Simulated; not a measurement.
# ZnCuF2: from a guess to a relaxed structure, part 3 of 4

Where does this trial cell of ZnCuF2 go when cell and atoms are let free?

DFT PBE, scalar-relativistic, plane waves, PAW. Earlier steps stand in the parts before.

## Step 4: Full relaxation

The end of the coarse run is made exact in the group found at a tolerance of 0.06 Å and reduced to its primitive cell. The moments had died out, so spin is switched off.

input.yaml

```yaml
crystal:
  lattice:
    - [2.8611774167, 0.0, 0.0]
    - [-1.4305887084, 2.4778523276, 0.0]
    - [0.0, 0.0, 8.9095942399]
  atoms:
    - { symbol: Zn, position: [0.3333333333, 0.6666666667, 0.5] }
    - { symbol: Cu, position: [0.0, 0.0, 0.0] }
    - { symbol: F, position: [0.0, 0.0, 0.6379596172] }
    - { symbol: F, position: [0.0, 0.0, 0.3620403828] }
basis:
  ecutwfc: 420
kpoints:
  mp_grid: { grid: [18, 18, 6] }
hamiltonian:
  xc: pbe
scf:
  occupations: { method: gaussian, width: 0.1 }
output:
  forces: true
  stress: true
  eigenvalues: true
  write_density: true
  write_potential: true
  elf: true
  volumetric_format: npy
relax:
  adjacent_minimum: "off"
  f_tol: 0.01
  max_steps: 80
  cell: { stress_tol: 0.05 }
```

Started as:

```bash
dft run input.yaml --threads 1 --pin off --max-ram 2560MiB --backend cpu --events-out ev --progress --plain --runs-dir out
```

Output:

```text
Warning: RAYON_NUM_THREADS=1 ignored (pool sized by the plan → 1); use --threads N
Engine: dft, x86_64-unknown-linux-gnu
Pseudopotentials: kind: paw
Pseudopotential: Zn, paw, valence charge 12, recommended cutoff 420 eV (normal), Zn.paw
Pseudopotential: Cu, paw, valence charge 19, recommended cutoff 420 eV (normal), Cu.paw
Pseudopotential: F, paw, valence charge 7, recommended cutoff 420 eV (normal), F.paw
Functional definition: PBE
  parameter kappa = 0.804
  parameter beta = 0.06672455060314922
  exchange = pbe_x(kappa = kappa, mu = beta*pi^2/3)
  correlation = pbe_c(beta = beta)
Crystal: 4 atoms, lattice volume = 63.165 Å³
Basis set: ecut = 420 eV, 1253 PW (Γ), exchange–correlation on 40×40×120 points (8 copies of the dense FFT grid, shifted against one another)
Bands: 27, of which v1, the nominal top of the filled ones, is band 23 counted from 1 (22 counted from 0)
Symmetry: 12 space group operations
Space group: P-6m2 (ITA 187), of the structure as read, at distance tolerance 4.0e-5 Å
k-points: 148 of 1944 (time reversal used)
Non-local potential: Zn, projectors of the file, l = 0: 2, l = 1: 2, l = 2: 3, l = 3: 1
Non-local potential: Cu, projectors of the file, l = 0: 3, l = 1: 2, l = 2: 3, l = 3: 1
Non-local potential: F, projectors of the file, l = 0: 2, l = 1: 2, l = 2: 1
PAW form: soft (Blöchl's): semilocal exchange-correlation on the pseudo side does not see the compensation charge
PAW one-centre angular grid: Zn, 590 points (default); XC on 64 Gauss nodes
PAW one-centre angular grid: Cu, 590 points (default); XC on 64 Gauss nodes
PAW one-centre angular grid: F, 110 points (default); XC on 64 Gauss nodes
Initial density: superposition of atomic densities (neutral atoms: chi_scale 0, normalization atom), corrected by the library's trained network
Initial wavefunctions: pseudopotential atomic-orbital guess
Functional: x = pbe(κ = 0.804, μ = 0.2195149727645171), c = pbe(β = 0.06672455060314922)
SCF iter   1: F=—  HF=-11560.106732 eV  |F-HF|=—  |Δ(HF+E_count)|=         —  Δρ=5.63e-3  dr2=1.18e-1  ethr=1.77e-3  ⟨swp⟩=5.7  Hψ=16332  notcnv=0
preconditioner: auto → LDOS  [metal: Δε(μ)=0.094 eV  Ē_g=12.151 eV  σ=0.100 eV  W_gap=0.45  n_scr=12 (ndim 8)  ℏωp=28.4 eV  f_vac=0.229  D(μ)=0.19/eV (n_scr^D=2)  β→1.0]
SCF iter   2: F=—  HF=-11560.236479 eV  |F-HF|=—  |Δ(HF+E_count)|=   1.30e-1  Δρ=2.73e-2  dr2=1.22e0  ethr=2.62e-4  ⟨swp⟩=2.3  Hψ=8264  notcnv=0  defer=66  recentre
SCF iter   3: F=—  HF=-11560.084627 eV  |F-HF|=—  |Δ(HF+E_count)|=   1.52e-1  Δρ=6.71e-3  dr2=5.64e-2  ethr=2.62e-4  ⟨swp⟩=2.1  Hψ=8091  notcnv=0  defer=20
SCF iter   4: F=—  HF=-11560.075052 eV  |F-HF|=—  |Δ(HF+E_count)|=   9.57e-3  Δρ=1.33e-3  dr2=5.80e-3  ethr=1.25e-4  ⟨swp⟩=1.0  Hψ=5187  notcnv=0  defer=50
SCF iter   5: F=—  HF=-11560.074599 eV  |F-HF|=—  |Δ(HF+E_count)|=   4.53e-4  Δρ=8.29e-4  dr2=2.40e-3  ethr=1.29e-5  ⟨swp⟩=1.6  Hψ=4485  notcnv=0  defer=50
SCF iter   6: F=—  HF=-11560.074299 eV  |F-HF|=—  |Δ(HF+E_count)|=   3.00e-4  Δρ=2.97e-4  dr2=2.22e-4  ethr=5.33e-6  ⟨swp⟩=1.0  Hψ=3964  notcnv=0  defer=52
SCF iter   7: F=—  HF=-11560.074273 eV  |F-HF|=—  |Δ(HF+E_count)|=   2.67e-5  Δρ=1.30e-4  dr2=3.18e-5  ethr=4.93e-7  ⟨swp⟩=1.0  Hψ=4270  notcnv=0  defer=62
SCF iter   8: F=—  HF=-11560.074251 eV  |F-HF|=—  |Δ(HF+E_count)|=   2.17e-5  Δρ=3.72e-5  dr2=1.29e-6  ethr=7.07e-8  ⟨swp⟩=1.5  Hψ=4319  notcnv=0  defer=62
SCF iter   9: F=—  HF=-11560.074251 eV  |F-HF|=—  |Δ(HF+E_count)|=   1.37e-7  Δρ=1.17e-5  dr2=3.49e-7  ethr=2.87e-9  ⟨swp⟩=2.1  Hψ=5640  notcnv=0  defer=62
SCF iter  10: F=-11560.074251 eV  HF=-11560.074251 eV  |F-HF|=2.64e-8  |Δ(HF+E_count)|=   2.77e-8  Δρ=3.42e-6  dr2=2.99e-8  ethr=2.22e-10  ⟨swp⟩=9.8  Hψ=24841  notcnv=0
SCF 1 converged in 10 iterations: F = -11560.074251 eV  dr2 = 2.99e-8
relax step   1: F+E_penalty+E_count = -11560.07425082 eV  Δ(F+E_penalty+E_count) = +0.000e0 eV  max|allowed force component| = 5.072e-2 eV/Å  Δτ_max = 0.0000 Å  P = +0.330 GPa  Ω = 63.165 Å³  (10 SCF iters, dr2 threshold 1.00e-7 eV, accepted)
Crystal: 4 atoms, lattice volume = 63.439 Å³
Initial density: handed on by an earlier stage of this run
Initial wavefunctions: those handed on with the density
iter 1 solved again at ethr=4.13e-6 eV; its pass at ethr=3.10e-3 eV (dr2=1.86e-3 eV) is discarded
SCF iter   1: F=—  HF=-11560.074130 eV  |F-HF|=—  |Δ(HF+E_count)|=         —  Δρ=1.12e-3  dr2=1.92e-3  ethr=4.13e-6  ⟨swp⟩=2.0  Hψ=18416  notcnv=0
preconditioner: auto → LDOS  [metal: Δε(μ)=0.016 eV  Ē_g=12.244 eV  σ=0.100 eV  W_gap=0.09  n_scr=12 (ndim 8)  ℏωp=28.4 eV  f_vac=0.230  D(μ)=1.02/eV (n_scr^D=4)  β→1.0]
SCF iter   2: F=—  HF=-11560.073979 eV  |F-HF|=—  |Δ(HF+E_count)|=   1.50e-4  Δρ=1.31e-3  dr2=6.94e-4  ethr=4.13e-6  ⟨swp⟩=2.0  Hψ=6238  notcnv=0
SCF iter   3: F=—  HF=-11560.073823 eV  |F-HF|=—  |Δ(HF+E_count)|=   1.57e-4  Δρ=4.18e-4  dr2=1.00e-4  ethr=1.54e-6  ⟨swp⟩=2.0  Hψ=6426  notcnv=0
SCF iter   4: F=—  HF=-11560.073804 eV  |F-HF|=—  |Δ(HF+E_count)|=   1.85e-5  Δρ=2.83e-4  dr2=2.91e-5  ethr=2.23e-7  ⟨swp⟩=3.0  Hψ=7380  notcnv=0
SCF iter   5: F=—  HF=-11560.073798 eV  |F-HF|=—  |Δ(HF+E_count)|=   5.60e-6  Δρ=9.78e-5  dr2=3.41e-6  ethr=6.46e-8  ⟨swp⟩=2.2  Hψ=6008  notcnv=0
SCF iter   6: F=—  HF=-11560.073798 eV  |F-HF|=—  |Δ(HF+E_count)|=   7.77e-8  Δρ=3.67e-5  dr2=4.77e-7  ethr=7.57e-9  ⟨swp⟩=2.5  Hψ=6630  notcnv=0
SCF iter   7: F=-11560.073799 eV  HF=-11560.073799 eV  |F-HF|=6.81e-9  |Δ(HF+E_count)|=   4.80e-8  Δρ=5.72e-6  dr2=1.21e-8  ethr=8.89e-10  ⟨swp⟩=9.2  Hψ=29070  notcnv=0
SCF 2 converged in 7 iterations: F = -11560.073799 eV  dr2 = 1.21e-8
relax step   2: F+E_penalty+E_count = -11560.07379854 eV  Δ(F+E_penalty+E_count) = +4.523e-4 eV  max|allowed force component| = 2.107e-2 eV/Å  Δτ_max = 0.0028 Å  P = +0.156 GPa  Ω = 63.439 Å³  energy of the carried Pulay correction = -8.457e-4 eV  (7 SCF iters, dr2 threshold 4.00e-7 eV, accepted)
Crystal: 4 atoms, lattice volume = 63.790 Å³
Basis set: ecut = 420 eV, 1255 PW (Γ), exchange–correlation on 40×40×120 points (8 copies of the dense FFT grid, shifted against one another)
iter 1 solved again at ethr=5.00e-6 eV; its pass at ethr=3.10e-3 eV (dr2=2.25e-3 eV) is discarded
SCF iter   1: F=—  HF=-11560.073309 eV  |F-HF|=—  |Δ(HF+E_count)|=         —  Δρ=1.41e-3  dr2=2.37e-3  ethr=5.00e-6  ⟨swp⟩=2.0  Hψ=18543  notcnv=0
preconditioner: auto → LDOS  [metal: Δε(μ)=0.015 eV  Ē_g=12.224 eV  σ=0.100 eV  W_gap=0.08  n_scr=12 (ndim 8)  ℏωp=28.3 eV  f_vac=0.234  D(μ)=1.02/eV (n_scr^D=4)  β→1.0]
SCF iter   2: F=—  HF=-11560.073201 eV  |F-HF|=—  |Δ(HF+E_count)|=   1.08e-4  Δρ=1.78e-3  dr2=1.34e-3  ethr=5.00e-6  ⟨swp⟩=2.0  Hψ=6411  notcnv=0
SCF iter   3: F=—  HF=-11560.072872 eV  |F-HF|=—  |Δ(HF+E_count)|=   3.29e-4  Δρ=4.31e-4  dr2=1.31e-4  ethr=2.97e-6  ⟨swp⟩=2.0  Hψ=6234  notcnv=0
SCF iter   4: F=—  HF=-11560.072882 eV  |F-HF|=—  |Δ(HF+E_count)|=   1.05e-5  Δρ=4.08e-4  dr2=5.89e-5  ethr=2.91e-7  ⟨swp⟩=2.1  Hψ=6385  notcnv=0
SCF iter   5: F=—  HF=-11560.072873 eV  |F-HF|=—  |Δ(HF+E_count)|=   9.27e-6  Δρ=1.48e-4  dr2=7.73e-6  ethr=1.31e-7  ⟨swp⟩=2.3  Hψ=5352  notcnv=0
SCF iter   6: F=—  HF=-11560.072872 eV  |F-HF|=—  |Δ(HF+E_count)|=   6.83e-7  Δρ=5.40e-5  dr2=1.04e-6  ethr=1.72e-8  ⟨swp⟩=2.0  Hψ=6193  notcnv=0
SCF iter   7: F=-11560.072873 eV  HF=-11560.072873 eV  |F-HF|=5.21e-9  |Δ(HF+E_count)|=   4.48e-8  Δρ=9.63e-6  dr2=3.36e-8  ethr=3.18e-10  ⟨swp⟩=7.0  Hψ=26983  notcnv=0
SCF 3 converged in 7 iterations: F = -11560.072873 eV  dr2 = 3.36e-8
relax step   3: F+E_penalty+E_count = -11560.07287251 eV  Δ(F+E_penalty+E_count) = +9.260e-4 eV  max|allowed force component| = 3.310e-3 eV/Å  Δτ_max = 0.0046 Å  P = -0.018 GPa  Ω = 63.790 Å³  energy of the carried Pulay correction = -1.926e-3 eV  (7 SCF iters, dr2 threshold 1.43e-7 eV, accepted)
[... 13 lines left out ...]
relax step   4: F+E_penalty+E_count = -11560.07504479 eV  Δ(F+E_penalty+E_count) = -2.172e-3 eV  max|allowed force component| = 3.358e-3 eV/Å  Δτ_max = 0.0000 Å  P = +0.041 GPa  Ω = 63.790 Å³  stress off target by 1.05e-1 GPa  SCF on the basis re-selected at this cell (its energy is not comparable with the rows above)  (8 SCF iters)
[... 12 lines left out ...]
relax step   5: F+E_penalty+E_count = -11560.07404184 eV  Δ(F+E_penalty+E_count) = +1.003e-3 eV  max|allowed force component| = 9.035e-3 eV/Å  Δτ_max = 0.0067 Å  P = -0.031 GPa  Ω = 64.164 Å³  energy of the carried Pulay correction = -1.196e-3 eV  (7 SCF iters, dr2 threshold 2.73e-8 eV, accepted)
[... 13 lines left out ...]
relax step   6: F+E_penalty+E_count = -11560.07334087 eV  Δ(F+E_penalty+E_count) = +7.010e-4 eV  max|allowed force component| = 4.173e-3 eV/Å  Δτ_max = 0.0050 Å  P = -0.032 GPa  Ω = 64.391 Å³  energy of the carried Pulay correction = -1.942e-3 eV  (9 SCF iters, accepted)
iter 1 solved again at ethr=1.79e-7 eV; its pass at ethr=3.10e-3 eV (dr2=8.07e-5 eV) is discarded
SCF iter   1: F=—  HF=-11560.075167 eV  |F-HF|=—  |Δ(HF+E_count)|=         —  Δρ=1.39e-4  dr2=1.18e-6  ethr=1.79e-7  ⟨swp⟩=3.0  Hψ=26705  notcnv=0
preconditioner: auto → LDOS  [metal: Δε(μ)=0.012 eV  Ē_g=12.214 eV  σ=0.100 eV  W_gap=0.07  n_scr=12 (ndim 8)  ℏωp=28.1 eV  f_vac=0.243  D(μ)=0.94/eV (n_scr^D=4)  β→1.0]
SCF iter   2: F=—  HF=-11560.075427 eV  |F-HF|=—  |Δ(HF+E_count)|=   2.60e-4  Δρ=6.72e-5  dr2=1.63e-6  ethr=2.61e-9  ⟨swp⟩=2.0  Hψ=6747  notcnv=0
SCF iter   3: F=—  HF=-11560.075426 eV  |F-HF|=—  |Δ(HF+E_count)|=   1.16e-6  Δρ=3.42e-5  dr2=4.59e-7  ethr=2.61e-9  ⟨swp⟩=2.0  Hψ=6743  notcnv=0
SCF iter   4: F=—  HF=-11560.075426 eV  |F-HF|=—  |Δ(HF+E_count)|=   5.76e-7  Δρ=1.31e-5  dr2=7.38e-8  ethr=1.02e-9  ⟨swp⟩=2.0  Hψ=6441  notcnv=0
SCF iter   5: F=—  HF=-11560.075426 eV  |F-HF|=—  |Δ(HF+E_count)|=   5.27e-8  Δρ=2.40e-6  dr2=2.68e-9  ethr=1.64e-10  ⟨swp⟩=2.0  Hψ=5827  notcnv=0
SCF iter   6: F=—  HF=-11560.075426 eV  |F-HF|=—  |Δ(HF+E_count)|=   2.15e-8  Δρ=1.57e-6  dr2=1.56e-9  ethr=5.95e-12  ⟨swp⟩=2.0  Hψ=6281  notcnv=0
SCF iter   7: F=—  HF=-11560.075426 eV  |F-HF|=—  |Δ(HF+E_count)|=   1.84e-9  Δρ=2.61e-7  dr2=6.96e-11  ethr=3.47e-12  ⟨swp⟩=2.7  Hψ=6427  notcnv=0
SCF iter   8: F=-11560.075426 eV  HF=-11560.075426 eV  |F-HF|=3.64e-12  |Δ(HF+E_count)|=  5.46e-11  Δρ=6.82e-8  dr2=1.97e-12  ethr=1.00e-12  ⟨swp⟩=5.8  Hψ=17640  notcnv=0
SCF 7 converged in 8 iterations: F = -11560.075426 eV  dr2 = 1.97e-12
relax step   7: F+E_penalty+E_count = -11560.07542648 eV  Δ(F+E_penalty+E_count) = -2.086e-3 eV  max|allowed force component| = 4.221e-3 eV/Å  Δτ_max = 0.0000 Å  P = -0.004 GPa  Ω = 64.391 Å³  stress off target by 4.58e-2 GPa  SCF on the basis re-selected at this cell (its energy is not comparable with the rows above)  (8 SCF iters)
basis re-selected at this cell: Δ(F+E_penalty+E_count) = -2.086e-3 eV, ΔP = +0.029 GPa vs the last step (what re-selecting the basis moved, of the pressure what is left beyond the Pulay correction that the steps carried, after the strain that the cell walked since its last selection, with what the two solves' SCF thresholds leave and, on support functions, any second-order correction that the steps lacked; it is no measure of the basis error at this ecutwfc). This SCF's stress stands 4.58e-2 GPa from its target on what of the cell is left free (relax.cell.stress_tol is 5.00e-2 GPa) and its largest allowed force component is 4.22e-3 eV/Å (relax.f_tol is 1.00e-2 eV/Å): within both
SCF converged after 8 iterations
Free energy (F): -11560.075426 eV
Harris-Foulkes:  -11560.075426 eV  (|F-HF|=3.64e-12)
Internal energy: -11560.070738 eV  (E = F + TS)
E sigma→0 (E₀):  -11560.073082 eV
Entropy (-TS):   -0.004688 eV (-1.172 meV/atom)
Fermi energy:    5.427120 eV
--- Per-component energies (eV) ---
  E_band       = -646.533064
  E_kinetic    = 841.713251
  E_local      = -9107.670740  (includes V_loc(G=0)·N_el)
  E_nonlocal   = 1169.902147
  E_hartree    = 3912.932067
  E_xc         = -380.683210
  E_vxc        = -364.593082  (∫ρ·V_xc dr)
  E_paw        = -3908.972263  (= ΣΔE_a)
  E_vpaw       = -1011.752841  (= ΣTr[D̂ρ^β])
  E_aug_tail   = 0.003996  (compensation charges beyond the density's cutoff)
  E_ewald      = -4087.295987
  E_smearing   = -0.004688  (= −TS)
  E_closure    = -0.000000  (closes the sum)
  Σ components = -11560.075426   (vs F -11560.075426, Δ=0.00e0)
--- Forces (eV/Å), atoms counted from 1 ---
  atom   1  Zn    -0.00000000     0.00000000     0.00000000
  atom   2  Cu     0.00000000     0.00000000     0.00000000
  atom   3  F     -0.00000000    -0.00000000    -0.00422087
  atom   4  F      0.00000000    -0.00000000     0.00422087
  max |Σ_I F_I| component: 4.61e-18 eV/Å
--- Stress (GPa, compression-positive) ---
       -0.028679      -0.000000       0.000000
       -0.000000      -0.028679       0.000000
        0.000000       0.000000       0.045805
  P = ⅓ Tr σ = -0.0039 GPa (-0.039 kbar)
--- Band table (eV; the first three rows and the last of 148) ---
  k-point 0: bands = ["-105.5132", "-62.9874", "-62.9874", "-62.7422", "-19.8450", "-19.2203", "-3.8231", "-2.6968", "-2.6968", "-2.0811", "-2.0811", "-1.0276", "0.0058", "0.8759", "0.8759", "0.9582", "0.9582", "1.3720", "4.1022", "4.1022", "4.2281", "4.7409", "4.7409", "5.3705", "7.6449", "11.7239", "14.0946"]
  k-point 1: bands = ["-105.5132", "-62.9874", "-62.9874", "-62.7422", "-19.8450", "-19.2203", "-3.8223", "-2.6969", "-2.6969", "-2.0811", "-2.0811", "-1.0257", "-0.0149", "0.8757", "0.8757", "0.9582", "0.9582", "1.4012", "4.1022", "4.1022", "4.2547", "4.7409", "4.7409", "5.2770", "7.7626", "11.4763", "14.4626"]
  k-point 2: bands = ["-105.5132", "-62.9874", "-62.9874", "-62.7422", "-19.8450", "-19.2203", "-3.8207", "-2.6969", "-2.6969", "-2.0810", "-2.0810", "-1.0218", "-0.0550", "0.8758", "0.8758", "0.9584", "0.9584", "1.4579", "4.1022", "4.1022", "4.3228", "4.7409", "4.7409", "5.0876", "8.0020", "11.0571", "15.2583"]
  k-point 147: bands = ["-105.5113", "-63.0018", "-63.0018", "-62.7398", "-19.2571", "-18.8369", "-3.2847", "-2.8670", "-2.5267", "-2.3565", "-2.0035", "-1.5443", "-1.2225", "-1.1320", "-0.1096", "0.9373", "1.0662", "3.9981", "3.9985", "4.2454", "4.2456", "4.6457", "10.2481", "10.5767", "10.5822", "10.6792", "10.8426"]
--- Relaxed structure (5 steps of the walk, 5 accepted, 2 SCFs on fresh bases) ---
  F+E_penalty+E_count = -11560.07542648 eV   max|allowed force component| = 4.221e-3 eV/Å   (the final SCF, on the basis selected at the relaxed cell)
  cell:  # Å, volume = 64.3909 Å³
    - [2.862692960159487, 2.8882809741547212e-11, 0.0]
    - [-1.4313464801047568, 2.479164826718548, 0.0]
    - [0.0, 0.0, 9.072855754444632]
  atoms:
    - { symbol: Zn, position: [0.3333333333333334, 0.6666666666666667, 0.5] }
    - { symbol: Cu, position: [0.0, -1.1564823173717243e-17, 2.4337857444284093e-20] }
    - { symbol: F, position: [-1.5407439555097887e-33, -1.1564823173717243e-17, 0.6358151296021509] }
    - { symbol: F, position: [-1.5407439555097887e-33, -1.1564823173717243e-17, 0.3641848703978493] }
```

Run time: 6.4 min. Hardware: 1 thread of Intel Xeon at 2.50GHz (Skylake/Cascade Lake), shared host; peak memory 0.52 GiB.

The steps of the relaxation:

| step | energy from step 1 (eV/cell) | largest force component (eV/Å) | pressure (GPa) | volume (Å³) |
| --- | --- | --- | --- | --- |
| 1 | 0.0000 | 0.0507 | 0.33 | 63.17 |
| 2 | 0.0005 | 0.0211 | 0.16 | 63.44 |
| 3 | 0.0014 | 0.0033 | -0.02 | 63.79 |
| 4 | -0.0008 | 0.0034 | 0.04 | 63.79 |
| 5 | 0.0002 | 0.0090 | -0.03 | 64.16 |
| 6 | 0.0009 | 0.0042 | -0.03 | 64.39 |
| 7 | -0.0012 | 0.0042 | 0.00 | 64.39 |

Step 1 is the start. Steps 4, 7 each repeat the geometry before them on a plane-wave basis chosen anew, so the energy can jump there without any move. The walk judges its steps with a correction for the finite basis (Pulay term) that this column leaves out, so accepted steps can climb here and lower ones be refused.

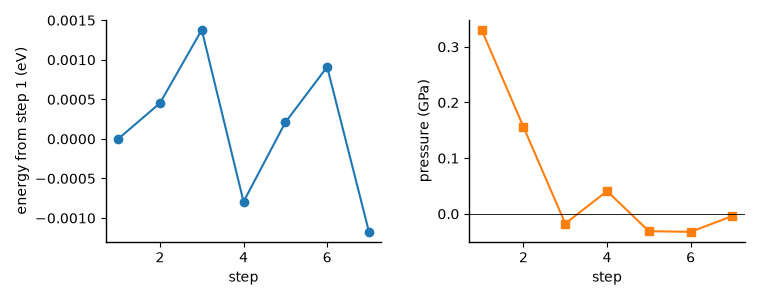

Energy and pressure along the relaxation.

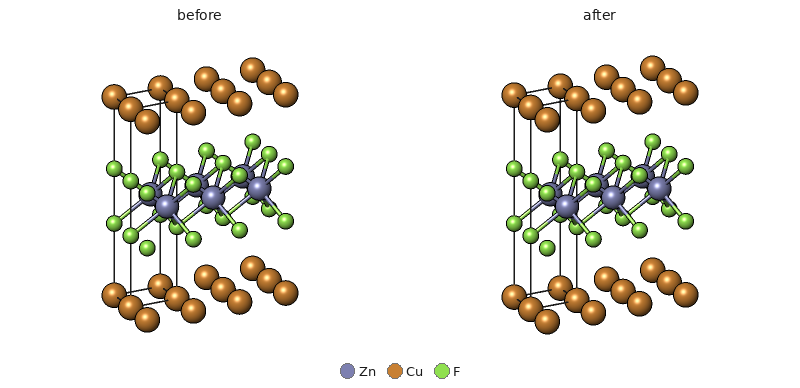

Before and after, at one scale.

|  | before | after | change |
| --- | --- | --- | --- |
| a (Å) | 2.861 | 2.863 | +0.1 % |
| b (Å) | 2.861 | 2.863 | +0.1 % |
| c (Å) | 8.910 | 9.073 | +1.8 % |
| volume (Å³/atom) | 15.79 | 16.10 | +1.9 % |
| shortest distance (Å) | 2.059 | 2.062 | +0.1 % |
| space group (0.01 Å) | P-6m2 | P-6m2 | same |

Forces and stress were held to the start's 12 operations: a distortion of lower symmetry was not tested.

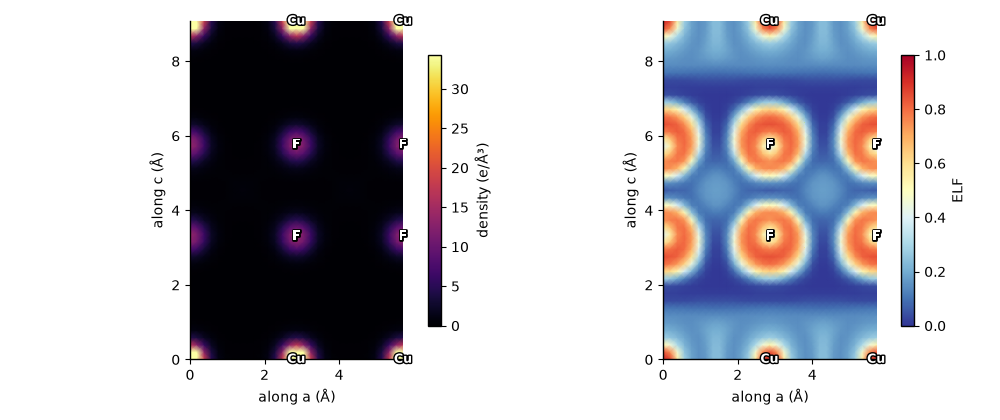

Density (left) and ELF (right) in a lattice plane of the grid's cell (edges 2.86 and 9.07 Å, at 1.000 of the third edge), which holds Cu and F. Only atoms in the plane are labelled; the density scale stops at 34.28 e/Å³. Both are smooth fields of the valence electrons: close to the nuclei they are not physical.

The highest ELF values outside the cores: 0.84 beside F, off the lines to its neighbours, 0.5 Å from F.

(Continued in part 4 of 4.)
